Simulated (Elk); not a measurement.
# BaF2 (Fm-3m): refractive index against wavelength

The refractive index of BaF2 (Fm-3m) below the direct gap (6.96 eV on the mesh) is read from one computed spectrum, n = √(Re ε).

Cell: a, b, c = 4.384, 4.384, 4.384 Å (primitive vectors), 3 atoms.

Method: Elk 11.2.3 (patched build), PBE, independent particles, k-mesh 8×8×8, Lorentzian half width 0.15 eV.

Launch of the response step: `OMP_NUM_THREADS=4 elk`. The run took 15 s, its band step included, on 4 threads of Arm Neoverse V1, on a shared host.

```
wavelength (nm)  photon energy E (eV)       n
            532                 2.331  1.5838
            450                 2.755  1.5911
            405                 3.061  1.5974
            365                 3.397  1.6053
            308                 4.025  1.6234
            266                 4.661  1.6474
            248                 4.999       ?
```

In the single-oscillator model n² − 1 = E₀E_d/(E₀² − E²), so 1/(n² − 1) = E₀/E_d − E²/(E₀E_d) is linear in E².

Working, on the rows shown:

| x = E² (eV²) | y = 1/(n² − 1) |
| --- | --- |
| 5.43137 | 0.662944 |
| 7.59115 | 0.652912 |
| 9.37179 | 0.64446 |
| 11.5384 | 0.63412 |
| 16.2043 | 0.611461 |
| 21.7255 | 0.583456 |

Means: x̄ = 11.977, ȳ = 0.63156. Σ(x − x̄)(y − ȳ) = -0.8877, Σ(x − x̄)² = 182. Slope = -0.8877 / 182 = -0.004879; intercept = ȳ − slope · x̄ = 0.68999. Turned back into n, the line misses the rows shown by at most 0.00049.

Task: Fill in the last column of the withheld row.

Result: At x = 24.994 the line gives y = 0.56806, that is 1.6614. The run gave 1.6632, so the extrapolation is off by 0.0018, 2 % of the range in the table.

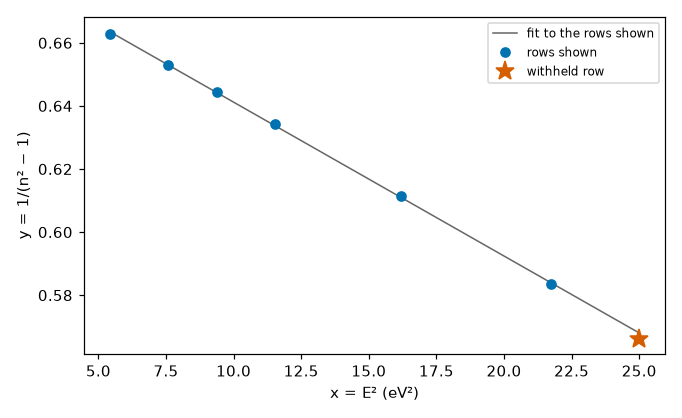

Refitted with all rows, the slope is -0.004943 and the intercept 0.69061. These give E₀ = √(intercept/−slope) = 11.82 eV and E_d = E₀/intercept = 17.1 eV; E₀ is 1.7 times the direct gap. The electronic limit at long wavelengths, without lattice vibrations, is n = √(1 + 1/intercept) = 1.565. Excitons are left out and so are local fields; PBE gaps are as a rule too small. The values come from a sum over the points of one k-mesh and carry its error, which grows as the direct gap shrinks. Spin-orbit coupling is left out.

[Logs are printed without paths, hosts, clocks, repeated set-up lines and the standing remarks that a program may print on its own settings, such as how far it seeks lower states.]
